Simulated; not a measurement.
# Foreign atoms in BP: formation energies and levels

Foreign atoms in BP (F4̄3m): C on a P site (C_P); O on a P site (O_P); H on a P site (H_P); S on a P site (S_P); Se on a P site (Se_P); Sb on a P site (Sb_P). All were run with r²SCAN. Each line is the lowest formation energy of one defect, its slope the charge, its dots the transition levels. Chemical potentials are those of the pure elements.

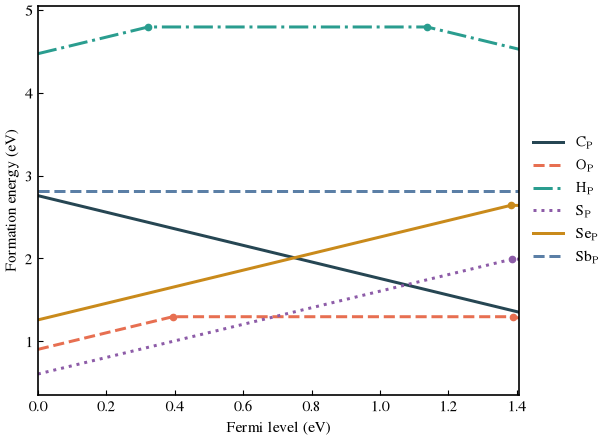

C_P is an acceptor for every position of the Fermi level in the gap. S_P and Se_P are donors with their level in the gap; S_P has the shallowest, 0.02 eV below the conduction edge. H_P can act either way, depending on the Fermi level.

| defect | charge states | transition levels above the valence edge (eV) |
| --- | --- | --- |
| C_P | 0 to −1 | none, −1 throughout |
| O_P | +1 to −1 | +1/0 at 0.39 and 0/−1 at 1.39 |
| H_P | +1 to −1 | +1/0 at 0.32 and 0/−1 at 1.14 |
| S_P | +1 to 0 | +1/0 at 1.39 |
| Se_P | +1 to 0 | +1/0 at 1.38 |
| Sb_P | 0 to −1 | none, 0 throughout |

Charged states carry finite-size corrections of up to 0.58 eV. Levels within about 0.2 eV of a band edge can't be told from shallow ones in a cell of 54 atoms. The gap is 1.41 eV in r²SCAN, as a rule still less than the measured one. Compounds of the foreign elements can set lower chemical potentials, which raises each defect's energy by an amount of its own and leaves its levels alone; so compare slopes and levels rather than heights.

Values given without a source come from calculations.

Measured cost of this study's runs, whether or not they are used above, on shared hosts:

| run | level | formula | atoms | charge | k-mesh | cutoff | hardware | runs | wall time |
| --- | --- | --- | --- | --- | --- | --- | --- | --- | --- |
| relaxation of atoms | r2SCAN | various | 2 to 54 | -1 to +1 | 2×2×2 to 6×6×6 | 500 eV | 4 threads of Arm Neoverse V1 | 11 | 1.2 s to 5.9 min each |
| relaxation of atoms | r2SCAN, spin-polarised | various | 54 | -1 to +1 | 2×2×2 | 500 eV | 4 threads of Arm Neoverse V1 | 9 | 5.3 to 15 min each |
| SCF, from a saved state | r2SCAN | various | 54 | -1 to +1 | 2×2×2 | 500 eV | 4 threads of Arm Neoverse V1 | 9 | 26 to 43 s each |
| SCF, from a saved state | r2SCAN, spin-polarised | B27P26C; B27P26O; B27P26S | 54 | 0 | 2×2×2 | 500 eV | 4 threads of Arm Neoverse V1 | 10 | 73 s to 2.6 min each |
| SCF and fields at the nuclei, from a saved state | r2SCAN, spin-polarised | various | 54 | -1 to +1 | 2×2×2 | 500 eV | 4 threads of Arm Neoverse V1 | 9 | 53 to 78 s each |
| SCF and bands | r2SCAN | BP | 2 | 0 | 6×6×6 | 500 eV | 4 threads of Arm Neoverse V1 | 4 | 2 to 2.2 s each |
| place-levels (post-processing) | r2SCAN | various | 54 | 0 | – | – | 4 threads of Arm Neoverse V1 | 4 | 0.34 to 0.7 s each |
| relaxation of atoms | r2SCAN, spin-polarised | B27P26H; B27P26Se | 54 | -1 to +2 | 2×2×2 | 500 eV | 4 threads of Arm Neoverse V2 | 6 | 5.1 to 9.2 min each |
| relaxation of atoms | r2SCAN | B27P26H; BP; B27P26Se | 2 to 54 | -1 to +2 | 2×2×2 to 6×6×6 | 500 eV | 4 threads of Arm Neoverse V2 | 6 | 0.94 s to 2.9 min each |
| SCF and fields at the nuclei, from a saved state | r2SCAN, spin-polarised | B27P26H; B27P26Se | 54 | -1 to +2 | 2×2×2 | 500 eV | 4 threads of Arm Neoverse V2 | 6 | 44 to 54 s each |
| SCF, from a saved state | r2SCAN | B27P26H; B27P26Se | 54 | -1 to +2 | 2×2×2 | 500 eV | 4 threads of Arm Neoverse V2 | 8 | 19 to 36 s each |
| SCF and bands | r2SCAN | BP | 2 | 0 | 6×6×6 | 500 eV | 4 threads of Arm Neoverse V2 | 2 | 1.6 s each |
| place-levels (post-processing) | r2SCAN | B27P26H; B27P26Se | 54 | 0 | – | – | 4 threads of Arm Neoverse V2 | 2 | 0.35 to 0.47 s each |
| SCF, from a saved state | r2SCAN, spin-polarised | B27P26Se | 54 | 0 | 2×2×2 | 500 eV | 4 threads of Arm Neoverse V2 | 3 | 92 to 98 s each |

Each time is that of one step. Some steps read the files of earlier runs, which need not all be listed here.
